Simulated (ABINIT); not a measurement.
Positron calculation, with input and output: Au3Si (part 1 of 2)

The run: positron calculation of Au3Si (4 atoms in the cell). Method and program: Kohn-Sham DFT of a periodic cell, PBE, JTH PAW PBE v2.0, no spin polarisation (ABINIT 10.8.3).

The structure derives from a Materials Project entry. The geometry was changed: volume scaled by 1.04.

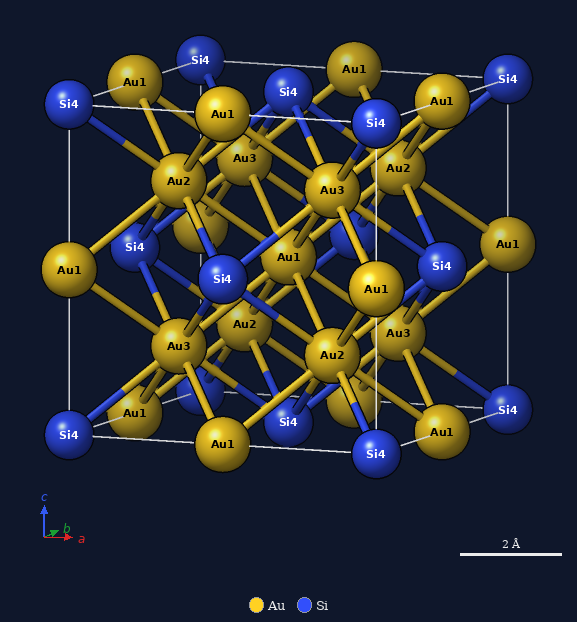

Figure 1. The input geometry (ball-and-stick view of the cell 4 times as large as that of the calculation, set on its symmetry axes, seen slightly off an axis; atoms are numbered from 1 in the order of the input). An atom can appear more than once, as a periodic image.

Input file
```
ndtset 2

pp_dirpath "./"
pseudos "Au.GGA_PBE-JTH.xml, Si.GGA_PBE-JTH.xml"

acell 4.7078777763 4.7078777763 4.7078777763 Angstrom
rprim
     0.0000000000     0.7071067812     0.7071067812
     0.7071067812     0.0000000000     0.7071067812
     0.7071067812     0.7071067812     0.0000000000
ntypat 2
znucl 79 14
natom 4
typat 1 1 1 2
chkprim 0
chksymtnons 0
tolsym 1.0e-6
xred
            1/2            1/2            1/2
            3/4            3/4            3/4
            1/4            1/4            1/4
            0.0            0.0            0.0

ecut 408.170794 eV
pawecutdg 30.0

ixc 11

nstep 80

iomode 3
prteig 0
prtebands 0
prtwf 0

kptopt1 1
ngkpt1 5 5 5
nshiftk1 1
shiftk1 0.0 0.0 0.0
nband1 23
occopt1 6
tsmear1 0.2 eV
tolvrs1 1.0e-10
prtden1 1

positron2 1
ixcpositron2 1
getden2 1
kptopt2 0
nkpt2 1
kpt2 0.0 0.0 0.0
nband2 1
occopt2 2
occ2 1.0
posocc2 1.0
toldfe2 1.0e-7
nline2 10
nnsclo2 2
optforces2 0
optstress2 0
prtden2 0
```

Run on 1 thread of AMD EPYC (Zen 5), 32 GiB of memory available, shared host.

Command:
```bash
abinit run.abi > log 2>&1
```

What the program printed
```
.Version 10.8.3 of ABINIT
 DATASET    1 : space group Fm -3 m (#225); Bravais cF (face-center cubic)
================================================================================
 Values of the parameters that define the memory need for DATASET  1.
     intxc =       0    ionmov =       0      iscf =      17    lmnmax =      18
     lnmax =       6     mgfft =      32  mpssoang =       3    mqgrid =    3001
     natom =       4  nloc_mem =       2    nspden =       1   nspinor =       1
    nsppol =       1      nsym =      48    n1xccc =       1    ntypat =       2
    occopt =       6   xclevel =       2
       mpw =        1389          nfft =       32768          nkpt =          10
 PAW method is used; the additional fine FFT grid is defined by:
   mgfftf=        45    nfftf =     91125
================================================================================
================================================================================

 DATASET    2 : space group Fm -3 m (#225); Bravais cF (face-center cubic)
================================================================================
 Values of the parameters that define the memory need for DATASET  2.
     intxc =       0    ionmov =       0      iscf =      17    lmnmax =      18
     lnmax =       6     mgfft =      32  mpssoang =       3    mqgrid =    3001
     natom =       4  nloc_mem =       2    nspden =       1   nspinor =       1
    nsppol =       1      nsym =      48    n1xccc =       1    ntypat =       2
    occopt =       2   xclevel =       2
       mpw =         706          nfft =       32768          nkpt =           1
 PAW method is used; the additional fine FFT grid is defined by:
   mgfftf=        45    nfftf =     91125
================================================================================
================================================================================

--------------------------------------------------------------------------------
------------- Echo of variables that govern the present computation ------------
--------------------------------------------------------------------------------
 -outvars: echo values of preprocessed input variables --------
            acell      8.8965996315E+00  8.8965996315E+00  8.8965996315E+00 Bohr
              amu      1.96966540E+02  2.80855000E+01
          chkprim           0
      chksymtnons           0
             ecut      1.50000000E+01 Hartree
           getden1          0
           getden2          1
              ixc          11
           jdtset        1    2
           kptopt1          1
           kptopt2          0
         kptrlatt        5    0    0      0    5    0      0    0    5
          kptrlen1     4.44829982E+01
          kptrlen2     3.00000000E+01
            natom           4
            nband1         23
            nband2          1
           ndtset           2
            ngfft          32      32      32
          ngfftdg          45      45      45
             nkpt1         10
             nkpt2          1
            nline1          4
            nline2         10
           nnsclo1          0
           nnsclo2          2
            nstep          80
             nsym          48
           ntypat           2
           occopt1          6
           occopt2          2
        optforces1          2
        optforces2          0
        optstress1          1
        optstress2          0
        pawecutdg      3.00000000E+01 Hartree
         positron1          0
         positron2          1
           prtden1          1
           prtden2          0
        prtebands           0
           prteig           0
            prtwf           0
            rprim      0.0000000000E+00  7.0710678120E-01  7.0710678120E-01
                       7.0710678120E-01  0.0000000000E+00  7.0710678120E-01
                       7.0710678120E-01  7.0710678120E-01  0.0000000000E+00
           shiftk1     0.00000000E+00  0.00000000E+00  0.00000000E+00
           shiftk2     5.00000000E-01  5.00000000E-01  5.00000000E-01
          spgroup         225
           toldfe1     0.00000000E+00 Hartree
           toldfe2     1.00000000E-07 Hartree
           tolsym      1.00000000E-06
           tolvrs1     1.00000000E-10
           tolvrs2     0.00000000E+00
           tsmear1     7.34986444E-03 Hartree
           tsmear2     1.00000000E-02 Hartree
            typat      1  1  1  2
           useylm           1
           xangst      3.3289723007E+00  3.3289723007E+00  3.3289723007E+00
                       4.9934584510E+00  4.9934584510E+00  4.9934584510E+00
                       1.6644861503E+00  1.6644861503E+00  1.6644861503E+00
                       0.0000000000E+00  0.0000000000E+00  0.0000000000E+00
            xcart      6.2908459290E+00  6.2908459290E+00  6.2908459290E+00
                       9.4362688935E+00  9.4362688935E+00  9.4362688935E+00
                       3.1454229645E+00  3.1454229645E+00  3.1454229645E+00
                       0.0000000000E+00  0.0000000000E+00  0.0000000000E+00
             xred      5.0000000000E-01  5.0000000000E-01  5.0000000000E-01
                       7.5000000000E-01  7.5000000000E-01  7.5000000000E-01
                       2.5000000000E-01  2.5000000000E-01  2.5000000000E-01
                       0.0000000000E+00  0.0000000000E+00  0.0000000000E+00
            znucl       79.00000   14.00000

================================================================================

 chkinp: Checking input parameters for consistency, jdtset=   1.

 chkinp: Checking input parameters for consistency, jdtset=   2.

================================================================================
== DATASET  1 ==================================================================

--- !DatasetInfo
iteration_state: {dtset: 1, }
dimensions: {natom: 4, nkpt: 10, mband: 23, nsppol: 1, nspinor: 1, nspden: 1, mpw: 1389, }
cutoff_energies: {ecut:  15.0, pawecutdg:  30.0, }
electrons: {nelect:   3.70000000E+01, charge:   0.00000000E+00, occopt:   6.00000000E+00, tsmear:   7.34986444E-03, }
meta: {optdriver: 0, ionmov: 0, optcell: 0, iscf: 17, paral_kgb: 0, }
...

 Exchange-correlation functional for the present dataset will be:
  GGA: Perdew-Burke-Ernzerhof functional - ixc=11
  J.P.Perdew, K.Burke, M.Ernzerhof, PRL 77, 3865 (1996)

 Real(R)+Recip(G) space primitive vectors, cartesian coordinates (Bohr,Bohr^-1):
 R(1)=  0.0000000  6.2908459  6.2908459  G(1)= -0.0794806  0.0794806  0.0794806
 R(2)=  6.2908459  0.0000000  6.2908459  G(2)=  0.0794806 -0.0794806  0.0794806
 R(3)=  6.2908459  6.2908459  0.0000000  G(3)=  0.0794806  0.0794806 -0.0794806
 Unit cell volume ucvol=  4.9791722E+02 bohr^3
 Angles (23,13,12)=  6.00000000E+01  6.00000000E+01  6.00000000E+01 degrees

 Coarse grid specifications (used for wave-functions):

 getcut: wavevector=  0.0000  0.0000  0.0000  ngfft=  32  32  32
         ecut(hartree)=     15.000   => boxcut(ratio)=   2.06308

 Fine grid specifications (used for densities):

 getcut: wavevector=  0.0000  0.0000  0.0000  ngfft=  45  45  45
         ecut(hartree)=     30.000   => boxcut(ratio)=   2.00587

--- Pseudopotential description ------------------------------------------------
- pspini: atom type   1  psp file is ./Au.GGA_PBE-JTH.xml
 Pseudopotential format is: paw10
 basis_size (lnmax)=  6 (lmn_size= 18), orbitals=   0   0   1   1   2   2
 Spheres core radius: rc_sph= 2.50869560
 Shapefunction is SIN type: shapef(r)=[sin(pi*r/rshp)/(pi*r/rshp)]**2
 Radius for shape functions =  2.26305713
 Compensation charge density is not taken into account in XC energy/potential

- pspini: atom type   2  psp file is ./Si.GGA_PBE-JTH.xml
 Pseudopotential format is: paw10
 basis_size (lnmax)=  4 (lmn_size=  8), orbitals=   0   0   1   1
 Spheres core radius: rc_sph= 1.90944987
 Shapefunction is BESSEL type: shapef(r,l)=aa(1,l)*jl(q(1,l)*r)+aa(2,l)*jl(q(2,l)*r)
 Radius for shape functions =  1.60149249
 Compensation charge density is not taken into account in XC energy/potential

   4.08242117E+03                                ecore*ucvol(ha*bohr**3)
--------------------------------------------------------------------------------

================================================================================

--- !BeginCycle
iteration_state: {dtset: 1, }
solver: {iscf: 17, nstep: 80, nline: 4, wfoptalg: 10, }
tolerances: {tolvrs: 1.00E-10, }
...

     iter   Etot(hartree)      deltaE(h)  residm     nres2
 ETOT  1  -106.18043261032    -1.062E+02 6.254E-02 2.688E+01
 ETOT  2  -106.65190962589    -4.715E-01 1.947E-02 3.356E+01
 ETOT  3  -106.42986073727     2.220E-01 2.641E-03 7.390E+00
 ETOT  4  -106.41577563992     1.409E-02 2.065E-03 2.845E-01
 ETOT  5  -106.42162816110    -5.853E-03 8.175E-04 1.764E-01
 ETOT  6  -106.42258873828    -9.606E-04 4.647E-04 1.386E-02
 ETOT  7  -106.42294754256    -3.588E-04 5.378E-04 3.056E-02
 ETOT  8  -106.42289751063     5.003E-05 3.023E-04 2.752E-02
 ETOT  9  -106.42292436161    -2.685E-05 3.772E-04 2.306E-02
 ETOT 10  -106.42281864474     1.057E-04 1.954E-04 8.879E-03
 ETOT 11  -106.42282443605    -5.791E-06 2.284E-04 1.633E-03
 ETOT 12  -106.42283881428    -1.438E-05 1.094E-04 2.858E-04
 ETOT 13  -106.42283820162     6.127E-07 1.269E-04 6.665E-05
 ETOT 14  -106.42283916774    -9.661E-07 5.863E-05 4.643E-05
 ETOT 15  -106.42283942061    -2.529E-07 6.707E-05 9.945E-06
 ETOT 16  -106.42283944791    -2.730E-08 3.040E-05 7.685E-06
 ETOT 17  -106.42283948638    -3.848E-08 3.470E-05 7.332E-06
 ETOT 18  -106.42283948641    -2.957E-11 1.553E-05 6.289E-06
 ETOT 19  -106.42283957069    -8.428E-08 1.774E-05 2.360E-05
 ETOT 20  -106.42283948954     8.115E-08 7.888E-06 8.015E-06
 ETOT 21  -106.42283947574     1.379E-08 9.019E-06 4.414E-06
 ETOT 22  -106.42283946890     6.849E-09 3.992E-06 3.507E-07
 ETOT 23  -106.42283947126    -2.361E-09 4.577E-06 2.036E-07
 ETOT 24  -106.42283947298    -1.721E-09 2.598E-06 2.555E-07
 ETOT 25  -106.42283947280     1.790E-10 2.321E-06 1.188E-07
 ETOT 26  -106.42283947317    -3.754E-10 2.570E-06 9.084E-08
 ETOT 27  -106.42283947245     7.271E-10 1.844E-06 6.327E-09
 ETOT 28  -106.42283947256    -1.129E-10 2.537E-06 3.164E-09
 ETOT 29  -106.42283947259    -3.470E-11 1.814E-06 6.339E-10
 ETOT 30  -106.42283947260    -3.496E-12 2.502E-06 1.295E-09
 ETOT 31  -106.42283947262    -2.071E-11 1.781E-06 4.607E-11

 At SCF step   31       nres2   =  4.61E-11 < tolvrs=  1.00E-10 =>converged.

 Cartesian components of stress tensor (hartree/bohr^3)
  sigma(1 1)=  1.69607719E-04  sigma(3 2)=  0.00000000E+00
  sigma(2 2)=  1.69607719E-04  sigma(3 1)=  0.00000000E+00
  sigma(3 3)=  1.69607719E-04  sigma(2 1)=  0.00000000E+00

--- !ResultsGS
iteration_state: {dtset: 1, }
comment   : Summary of ground state results
lattice_vectors:
- [  0.0000000,   6.2908459,   6.2908459, ]
- [  6.2908459,   0.0000000,   6.2908459, ]
- [  6.2908459,   6.2908459,   0.0000000, ]
lattice_lengths: [   8.89660,    8.89660,    8.89660, ]
lattice_angles: [ 60.000,  60.000,  60.000, ] # degrees, (23, 13, 12)
lattice_volume:   4.9791722E+02
convergence: {deltae: -2.071E-11, res2:  4.607E-11, residm:  1.781E-06, diffor: null, }
etotal    :  -1.06422839E+02
entropy   :   0.00000000E+00
fermie    :   2.63525904E-01
cartesian_stress_tensor: # hartree/bohr^3
- [  1.69607719E-04,   0.00000000E+00,   0.00000000E+00, ]
- [  0.00000000E+00,   1.69607719E-04,   0.00000000E+00, ]
- [  0.00000000E+00,   0.00000000E+00,   1.69607719E-04, ]
pressure_GPa:  -4.9900E+00
xred      :
- [  5.0000E-01,   5.0000E-01,   5.0000E-01, Au]
- [  7.5000E-01,   7.5000E-01,   7.5000E-01, Au]
- [  2.5000E-01,   2.5000E-01,   2.5000E-01, Au]
- [  0.0000E+00,   0.0000E+00,   0.0000E+00, Si]
cartesian_forces: # hartree/bohr
- [  4.17994079E-32,   4.17994079E-32,  -4.17994079E-32, ]
- [  4.17994079E-32,   4.17994079E-32,  -3.76194671E-31, ]
- [ -1.25398224E-31,  -1.25398224E-31,   4.59793487E-31, ]
- [  4.17994079E-32,   4.17994079E-32,  -4.17994079E-32, ]
force_length_stats: {min:   7.23986982E-32, max:   4.92807751E-31, mean:   2.54603969E-31, }
...

 Integrated electronic density in atomic spheres:
 ------------------------------------------------
 Atom  Sphere_radius  Integrated_density
    1        2.50870          9.42657511
    2        2.50870          9.42291386
    3        2.50870          9.42291386
    4        1.90945          1.36806945

================================================================================

 ----iterations are completed or convergence reached----

 Mean square residual over all n,k,spin=   91.516E-10; max=  17.808E-07
 reduced coordinates (array xred) for    4 atoms
       0.500000000000      0.500000000000      0.500000000000
       0.750000000000      0.750000000000      0.750000000000
       0.250000000000      0.250000000000      0.250000000000
       0.000000000000      0.000000000000      0.000000000000
 rms dE/dt=  1.3579E-30; max dE/dt=  2.1036E-30; dE/dt below (all hartree)
    1       0.000000000000      0.000000000000      0.000000000000
    2       0.000000000000      0.000000000000      0.000000000000
    3      -0.000000000000     -0.000000000000      0.000000000000
    4       0.000000000000      0.000000000000      0.000000000000
```

Timing: the ABINIT run behind this (4 atoms in its input) took 16 s (wall time) on one thread of AMD EPYC 9R45 (Zen 5). The machine was shared, so the time is rough.
